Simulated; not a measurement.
# Ba on the Zn site in ZnO: how the atoms around it move

Ba on the Zn site in ZnO, a crystal with space group P6₃mc: charge state −1, in a supercell of 72 atoms whose total spin moment was set to 1 μB. The atoms were relaxed with r²SCAN.

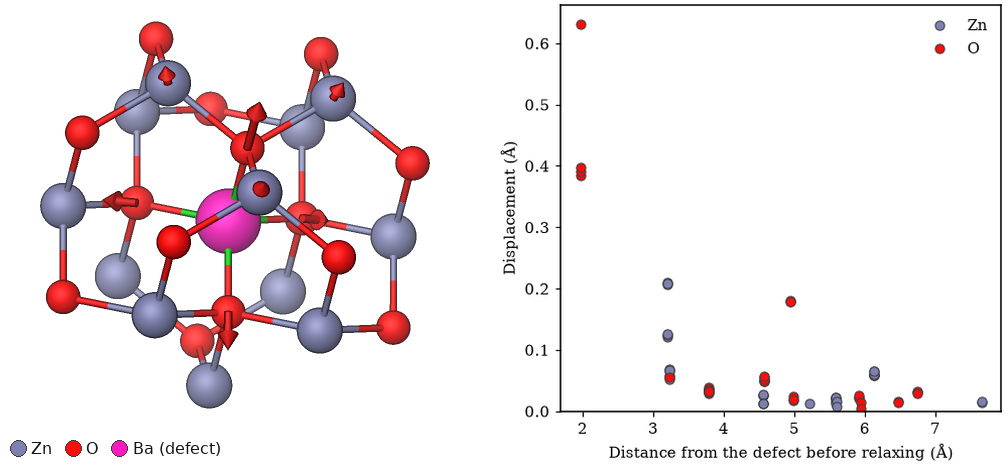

Left: the surroundings of the defect before relaxing, with arrows 2 times as long as the displacements. Right: how far each other atom moves.

The nearest neighbours of the Ba atom are four O. Their distance from it grows from 1.97 to 2.42 Å on average. They don't all do so alike: afterwards they lie between 2.41 and 2.47 Å away. Ba itself leaves the site's centre by 0.14 Å. The largest displacement of another atom is 0.63 Å; beyond 4.9 Å, half the shortest distance between a defect and its periodic image, no atom moves by more than 0.19 Å.

The run (relaxation of atoms, r2SCAN, spin-polarised, BaZn35O36, 72 atoms, charge -1, k-mesh 1×1×1, cutoff 500 eV) took 7.1 min on 4 threads of Arm Neoverse V2, shared host.
